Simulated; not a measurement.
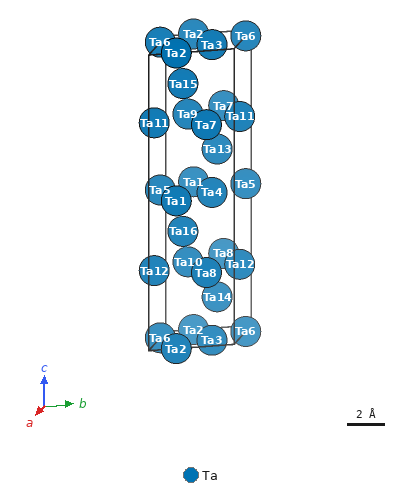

The structure (spheres-only view of the reduced cell, seen slightly off an axis; atoms are numbered from 1 in the order of the input). An atom can appear more than once, as a periodic image.

## Single-point calculation, with input and output: Ta

System: Ta (P6₃22, 16 atoms in the cell).
Method: DFT r2SCAN, scalar-relativistic, plane waves, PAW, no spin polarisation.

The structure derives from a Materials Project entry. It belongs to a series of runs on one base structure; here: the relaxed cell repeated 2 times. Figures and captions count atoms from 1; the log counts them from 0 in places.

**The input**
```yaml
crystal:
  lattice:
    - [-2.5080975564, -4.3441523981, 0.0]
    - [2.5080975565, -4.3441523981, 0.0]
    - [0.0, 0.0, 16.8020301554]
  atoms:
    - { symbol: Ta, position: [1.0, 0.6764704544, 0.5] }
    - { symbol: Ta, position: [1.0, 0.6764704544, 0.0] }
    - { symbol: Ta, position: [0.6764704544, 0.3235295456, 0.0] }
    - { symbol: Ta, position: [0.6764704544, 0.3235295456, 0.5] }
    - { symbol: Ta, position: [0.3235295456, 0.0, 0.5] }
    - { symbol: Ta, position: [0.3235295456, 0.0, 0.0] }
    - { symbol: Ta, position: [0.0, 0.3235295456, 0.25] }
    - { symbol: Ta, position: [0.0, 0.3235295456, 0.75] }
    - { symbol: Ta, position: [0.3235295456, 0.6764704544, 0.25] }
    - { symbol: Ta, position: [0.3235295456, 0.6764704544, 0.75] }
    - { symbol: Ta, position: [0.6764704544, 1.0, 0.25] }
    - { symbol: Ta, position: [0.6764704544, 1.0, 0.75] }
    - { symbol: Ta, position: [0.3333333333, 0.3333333333, 0.375] }
    - { symbol: Ta, position: [0.3333333333, 0.3333333333, 0.875] }
    - { symbol: Ta, position: [0.6666666667, 0.6666666667, 0.125] }
    - { symbol: Ta, position: [0.6666666667, 0.6666666667, 0.625] }
basis:
  ecutwfc: 500
kpoints:
  mp_grid: { grid: [9, 9, 3] }
hamiltonian:
  xc: r2scan
scf:
  occupations: { method: gaussian, width: 0.15 }
output:
  forces: true
  stress: true
  eigenvalues: true
```

Launch command:
```bash
dft run input.yaml --threads 2 --pin off --max-ram 5120MiB --backend cpu --events-out ev --progress --plain --runs-dir out
```

**Log**
```
Engine: dft, x86_64-unknown-linux-gnu
Pseudopotentials: kind: paw
Pseudopotential: Ta, paw, valence charge 13, recommended cutoff 500 eV (meta_gga), Ta.paw
Functional definition: r2SCAN
  parameter k0 = 0.174
  parameter k1 = 0.065
  parameter a1 = 4.9479
  exchange = r2scan_x(k0 = k0, k1 = k1, a1 = a1)
  correlation = r2scan_c
Crystal: 16 atoms, lattice volume = 366.135 Å³
Basis set: ecut = 500 eV, 9211 PW (Γ), exchange–correlation on 160×160×500 points (64 copies of the dense FFT grid, shifted against one another)
Bands: 125, of which v1, the nominal top of the filled ones, is band 104 counted from 1 (103 counted from 0)
Symmetry: 24 space group operations
Space group: P6322 (ITA 182), of the structure as read, at distance tolerance 7.2e-5 Å
k-points: 24 of 243 (time reversal used)
Non-local potential: Ta, projectors of the file, l = 0: 3, l = 1: 2, l = 2: 2, l = 3: 1
PAW form: soft (Blöchl's): semilocal exchange-correlation on the pseudo side does not see the compensation charge
PAW frozen core: Ta, regenerated for the run's functional (the file was generated under x = pbe(κ = 0.804, μ = 0.2195149727645171), c = pbe(β = 0.06672455060314922))
PAW one-centre angular grid: Ta, 590 points (default); XC on 160 Gauss nodes
Initial density: superposition of atomic densities (neutral atoms: chi_scale 0, normalization atom), corrected by the library's trained network
Initial wavefunctions: pseudopotential atomic-orbital guess
Functional: x = r2scan, c = r2scan; τ floored in thin density (d = 2e-4 eV/Å³)
SCF iter   1: F=—  HF=-159086.506127 eV  |F-HF|=—  |Δ(HF+E_count)|=         —  Δρ=1.01e-2  dr2=5.41e-1  dr2_τ=2.94e-1  ethr=1.77e-3  ⟨swp⟩=7.9  Hψ=12951  notcnv=0
preconditioner: auto → Kerker (q_TF=auto, 2.483 Å⁻¹)  [metal: Δε(μ)=0.027 eV  Ē_g=3.550 eV  σ=0.150 eV  W_gap=0.10  n_scr=78 (ndim 8)  ℏωp=17.4 eV  f_vac=0.000  D(μ)=17.17/eV (n_scr^D=140)]
SCF iter   2: F=—  HF=-159086.682999 eV  |F-HF|=—  |Δ(HF+E_count)|=   1.77e-1  Δρ=5.69e-3  dr2=1.45e-1  dr2_τ=1.09e-2  ethr=2.60e-4  ⟨swp⟩=2.0  Hψ=4415  notcnv=0
SCF iter   3: F=—  HF=-159086.689975 eV  |F-HF|=—  |Δ(HF+E_count)|=   6.98e-3  Δρ=2.43e-3  dr2=4.79e-2  dr2_τ=6.18e-3  ethr=6.99e-5  ⟨swp⟩=2.0  Hψ=3761  notcnv=0
SCF iter   4: F=—  HF=-159086.687343 eV  |F-HF|=—  |Δ(HF+E_count)|=   2.63e-3  Δρ=7.23e-4  dr2=3.40e-3  dr2_τ=9.44e-5  ethr=2.30e-5  ⟨swp⟩=2.0  Hψ=3753  notcnv=0
SCF iter   5: F=—  HF=-159086.687767 eV  |F-HF|=—  |Δ(HF+E_count)|=   4.25e-4  Δρ=3.25e-4  dr2=5.75e-4  dr2_τ=2.41e-5  ethr=1.63e-6  ⟨swp⟩=2.0  Hψ=3736  notcnv=0
SCF iter   6: F=—  HF=-159086.688281 eV  |F-HF|=—  |Δ(HF+E_count)|=   5.14e-4  Δρ=9.90e-5  dr2=5.94e-5  dr2_τ=1.07e-6  ethr=2.77e-7  ⟨swp⟩=2.0  Hψ=3799  notcnv=0
SCF iter   7: F=—  HF=-159086.688441 eV  |F-HF|=—  |Δ(HF+E_count)|=   1.60e-4  Δρ=2.33e-5  dr2=1.92e-6  dr2_τ=1.45e-7  ethr=2.86e-8  ⟨swp⟩=2.6  Hψ=4073  notcnv=0  defer=13
SCF iter   8: F=—  HF=-159086.688450 eV  |F-HF|=—  |Δ(HF+E_count)|=   8.81e-6  Δρ=5.71e-6  dr2=1.22e-7  dr2_τ=7.78e-9  ethr=9.25e-10  ⟨swp⟩=3.1  Hψ=4822  notcnv=0  defer=13
SCF iter   9: F=-159086.688450 eV  HF=-159086.688450 eV  |F-HF|=1.98e-8  |Δ(HF+E_count)|=   5.07e-7  Δρ=1.51e-6  dr2=1.02e-8  dr2_τ=4.52e-10  ethr=4.81e-11  ⟨swp⟩=13.8  Hψ=13304  notcnv=0
SCF 1 converged in 9 iterations: F = -159086.688450 eV  dr2 = 1.02e-8
  greatest PAW one-centre occupation: 0.998 electrons in one spin orbital (limit 2), on the Ta atom at site 15 (counted from 0), in its partial waves of l = 0
```

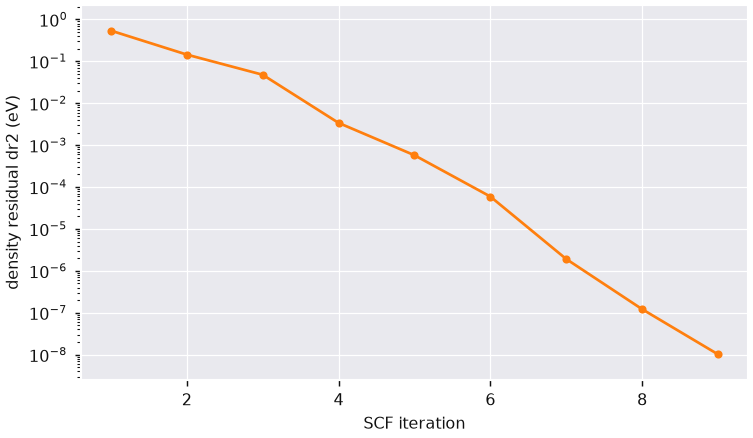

Convergence of the self-consistent field: density residual dr2 against the SCF iteration. The residual falls at every step.

```
SCF converged after 9 iterations
Free energy (F): -159086.688450 eV
Harris-Foulkes:  -159086.688450 eV  (|F-HF|=1.98e-8)
Internal energy: -159086.491241 eV  (E = F + TS)
E sigma→0 (E₀):  -159086.589845 eV
Entropy (-TS):   -0.197210 eV (-12.326 meV/atom)
Fermi energy:    14.062145 eV
--- Per-component energies (eV) ---
  E_band       = -2848.969801
  E_kinetic    = 5853.662789
  E_local      = -13410.703619  (includes V_loc(G=0)·N_el)
  E_nonlocal   = 255.778111
  E_hartree    = 4862.334875
  E_xc         = -3250.858190
  E_vxc        = -3528.611964  (∫ρ·V_xc dr)
  E_paw        = -134767.724433  (= ΣΔE_a)
  E_vpaw       = -1925.056039  (= ΣTr[D̂ρ^β])
  E_aug_tail   = 0.001335  (compensation charges beyond the density's cutoff)
  E_vtau       = 181.285783  (kinetic-family band-sum trace: ∫τ·v_τ [+ j·A + Jᵃ·Aᵃ] dr)
  E_ewald      = -18616.881625
  E_core_change = -12.100484  (= ΣΔE_core)
  E_smearing   = -0.197210  (= −TS)
  E_closure    = -0.000000  (closes the sum)
  Σ components = -159086.688450   (vs F -159086.688450, Δ=0.00e0)
--- Forces (eV/Å), atoms counted from 1 ---
  atom   1  Ta    -0.00184179     0.00319008    -0.00000000
  atom   2  Ta    -0.00184179     0.00319008    -0.00000000
  atom   3  Ta     0.00368359     0.00000000    -0.00000000
  atom   4  Ta     0.00368359     0.00000000    -0.00000000
  atom   5  Ta    -0.00184179    -0.00319008     0.00000000
  atom   6  Ta    -0.00184179    -0.00319008     0.00000000
  atom   7  Ta     0.00184179    -0.00319008    -0.00000000
  atom   8  Ta     0.00184179    -0.00319008    -0.00000000
  atom   9  Ta    -0.00368359    -0.00000000     0.00000000
  atom  10  Ta    -0.00368359    -0.00000000     0.00000000
  atom  11  Ta     0.00184179     0.00319008     0.00000000
  atom  12  Ta     0.00184179     0.00319008     0.00000000
  atom  13  Ta    -0.00000000     0.00000000    -0.00000000
  atom  14  Ta     0.00000000     0.00000000    -0.00000000
  atom  15  Ta     0.00000000    -0.00000000     0.00000000
  atom  16  Ta    -0.00000000    -0.00000000     0.00000000
  max |Σ_I F_I| component: 8.10e-18 eV/Å
--- Stress (GPa, compression-positive) ---
        0.039049       0.000000      -0.000000
        0.000000       0.039049      -0.000000
       -0.000000      -0.000000       0.028007
  P = ⅓ Tr σ = 0.0354 GPa (0.354 kbar)
--- Band table (eV; the first three rows and the last of 24) ---
  k-point 0: bands = ["-55.3770", "-55.3676", "-55.3676", "-55.3578", "-55.2463", "-55.2463", "-55.2463", "-55.2463", "-55.2463", "-55.2463", "-55.2463", "-55.2463", "-54.9068", "-54.8963", "-54.8963", "-54.8861", "-21.9762", "-21.8134", "-21.8134", "-21.6489", "-21.6120", "-21.6120", "-21.5161", "-21.5161", "-21.5061", "-21.5027", "-21.5027", "-21.4862", "-21.4862", "-21.4532", "-21.4451", "-21.4451", "-21.4206", "-21.4206", "-21.4126", "-21.4053", "-21.4053", "-21.3974", "-21.3974", "-21.3374", "-21.3374", "-21.3046", "-21.2512", "-21.2512", "-20.9146", "-20.9146", "-20.7534", "-20.7534", "-20.7261", "-20.7046", "-20.7046", "-20.6747", "-20.6747", "-20.6280", "-20.6280", "-20.5878", "-20.5878", "-20.5004", "-20.5004", "-20.4804", "-20.4804", "-20.3917", "-20.3917", "-20.1651", "6.4972", "7.1453", "7.1453", "8.0474", "10.8103", "10.9501", "10.9501", "10.9587", "11.4022", "11.4022", "11.4233", "11.5806", "11.5806", "11.8261", "11.8261", "12.1118", "12.1118", "12.2361", "12.2774", "12.2774", "12.4075", "12.4075", "12.5827", "12.5827", "13.0897", "13.0897", "13.3064", "13.3162", "13.3162", "13.4380", "13.4380", "13.4500", "13.4500", "13.6435", "13.6522", "13.6522", "13.6562", "13.8407", "13.8407", "13.8491", "13.9314", "13.9314", "14.1371", "14.1540", "14.1540", "14.2271", "14.2271", "14.5638", "14.9068", "14.9640", "14.9640", "15.0020", "15.0020", "15.0117", "15.0117", "15.0495", "15.0495", "16.2213", "16.2213", "16.4367", "16.4367"]
  k-point 1: bands = ["-55.3758", "-55.3724", "-55.3627", "-55.3591", "-55.2464", "-55.2464", "-55.2463", "-55.2463", "-55.2463", "-55.2463", "-55.2463", "-55.2463", "-54.9054", "-54.9015", "-54.8911", "-54.8874", "-21.9557", "-21.8977", "-21.7264", "-21.6675", "-21.6026", "-21.5956", "-21.5656", "-21.5595", "-21.5042", "-21.4981", "-21.4808", "-21.4691", "-21.4587", "-21.4567", "-21.4356", "-21.4279", "-21.4189", "-21.4135", "-21.4123", "-21.4110", "-21.4060", "-21.3861", "-21.3848", "-21.3684", "-21.3374", "-21.3260", "-21.2889", "-21.2423", "-20.8923", "-20.8681", "-20.8054", "-20.8052", "-20.7171", "-20.6924", "-20.6663", "-20.6614", "-20.6539", "-20.6190", "-20.6054", "-20.5952", "-20.5645", "-20.5344", "-20.5342", "-20.5260", "-20.4729", "-20.4635", "-20.2715", "-20.1925", "6.5756", "6.8015", "7.5470", "7.8995", "10.8284", "10.8793", "10.9976", "11.0087", "11.3621", "11.4240", "11.4558", "11.5429", "11.6021", "11.7807", "11.8098", "12.0356", "12.0656", "12.1825", "12.3851", "12.3897", "12.3963", "12.4332", "12.5836", "12.8137", "13.0063", "13.0749", "13.1435", "13.2201", "13.3256", "13.3793", "13.4690", "13.4861", "13.5152", "13.5681", "13.5732", "13.6298", "13.6836", "13.6958", "13.7783", "13.8564", "13.8815", "13.9508", "14.0495", "14.1053", "14.3749", "14.4548", "14.5683", "14.5848", "14.9835", "14.9954", "14.9982", "14.9985", "15.0079", "15.0115", "15.0132", "15.0232", "15.1630", "15.4909", "15.8933", "16.0327", "16.9191"]
  k-point 2: bands = ["-55.3726", "-55.3635", "-55.3635", "-55.3540", "-55.2492", "-55.2490", "-55.2490", "-55.2486", "-55.2484", "-55.2481", "-55.2481", "-55.2479", "-54.9061", "-54.8960", "-54.8960", "-54.8864", "-21.9777", "-21.8266", "-21.8266", "-21.7092", "-21.6237", "-21.6237", "-21.5842", "-21.5558", "-21.5386", "-21.5386", "-21.5280", "-21.4901", "-21.4729", "-21.4692", "-21.4692", "-21.4241", "-21.4198", "-21.3577", "-21.3577", "-21.3553", "-21.3440", "-21.3347", "-21.3072", "-21.3072", "-21.3051", "-21.2489", "-21.2378", "-21.2378", "-20.9068", "-20.9068", "-20.8221", "-20.7856", "-20.7628", "-20.7036", "-20.7036", "-20.6926", "-20.6858", "-20.6403", "-20.6235", "-20.6235", "-20.5836", "-20.5231", "-20.5018", "-20.5018", "-20.5007", "-20.3640", "-20.3640", "-20.1740", "6.6607", "7.3056", "7.3056", "8.2203", "10.8895", "10.9045", "11.0230", "11.0230", "11.1794", "11.3950", "11.3950", "11.5729", "11.5966", "11.5966", "11.6783", "11.7796", "12.1266", "12.1771", "12.1771", "12.2753", "12.2759", "12.4098", "12.4098", "12.6206", "12.7793", "12.9296", "13.0181", "13.0181", "13.1122", "13.2073", "13.2119", "13.2631", "13.2631", "13.6860", "13.7357", "13.7748", "13.7748", "13.8538", "13.8538", "14.1405", "14.1405", "14.2284", "14.2839", "14.4718", "14.4718", "14.4770", "14.5063", "14.7619", "14.8092", "14.8561", "14.8561", "14.9068", "15.0571", "15.1142", "15.1943", "15.2075", "15.2075", "15.9971", "15.9971", "16.3489", "16.3489"]
  k-point 23: bands = ["-55.2981", "-55.2981", "-55.2981", "-55.2981", "-55.2884", "-55.2884", "-55.2884", "-55.2884", "-55.2766", "-55.2766", "-55.2766", "-55.2766", "-54.8942", "-54.8942", "-54.8942", "-54.8942", "-21.8425", "-21.8400", "-21.8013", "-21.7979", "-21.6079", "-21.5922", "-21.5750", "-21.5726", "-21.5279", "-21.5062", "-21.5062", "-21.4889", "-21.4855", "-21.4814", "-21.4697", "-21.4651", "-21.4550", "-21.4496", "-21.4122", "-21.4029", "-21.3806", "-21.3510", "-21.3209", "-21.2837", "-21.0111", "-20.9839", "-20.9759", "-20.9716", "-20.9455", "-20.9424", "-20.9267", "-20.9129", "-20.8184", "-20.8184", "-20.8165", "-20.8162", "-20.7692", "-20.6773", "-20.6699", "-20.6682", "-20.5927", "-20.5904", "-20.5168", "-20.4700", "-20.3701", "-20.3640", "-20.3045", "-20.3008", "9.2091", "9.2414", "9.2836", "9.3236", "9.8324", "9.8966", "10.0882", "10.1650", "10.2848", "10.3127", "10.3770", "10.3858", "11.3022", "11.3143", "11.3862", "11.4463", "11.5901", "11.6227", "11.7681", "11.8827", "11.9800", "12.0443", "12.1694", "12.3261", "12.4464", "12.6225", "12.6400", "12.6444", "12.7642", "12.8721", "13.0274", "13.1667", "13.1932", "13.2241", "13.3446", "13.4302", "13.6293", "13.8321", "13.8544", "13.8876", "14.0297", "14.1211", "14.1618", "14.2987", "14.8740", "14.9041", "14.9928", "15.0092", "15.0700", "15.3416", "15.4152", "15.8101", "15.8784", "16.3610", "16.5182", "16.6027", "16.8579", "16.8636", "16.8697", "16.9113", "16.9309"]
```

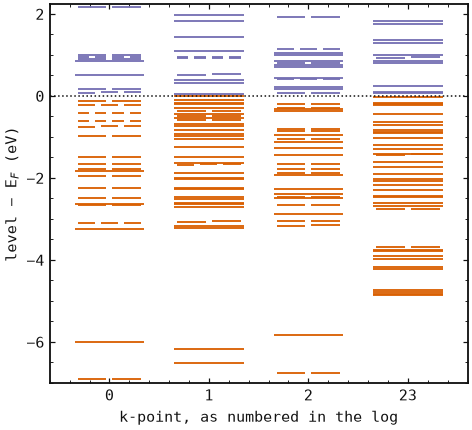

Kohn–Sham levels near the Fermi level (dotted) at the few k-points that the log prints; levels within 0.02 eV of each other stand side by side. The system is metallic on the full mesh.

**Key numbers**

| quantity | value |
| --- | --- |
| outcome | converged |
| space group (tolerance 0.01 Å) | P6₃22 (182) |
| electrons treated | 208 |
| free energy | −159086.6885 eV |
| Fermi energy | 14.062 eV |
| gap on the k-point mesh | none (metallic) |
| pressure | 0.04 GPa |
| largest force (length of the vector) | 0.004 eV/Å |
| hardware | 2 threads of Intel Xeon @ 2.50GHz (Skylake/Cascade Lake), 189 GiB of memory available, shared host |
| wall time | 2.6 min (CPU time 5.1 min) |
| peak memory | 2 GiB |

**Remarks**

Spin–orbit coupling is left out, which matters for Ta.
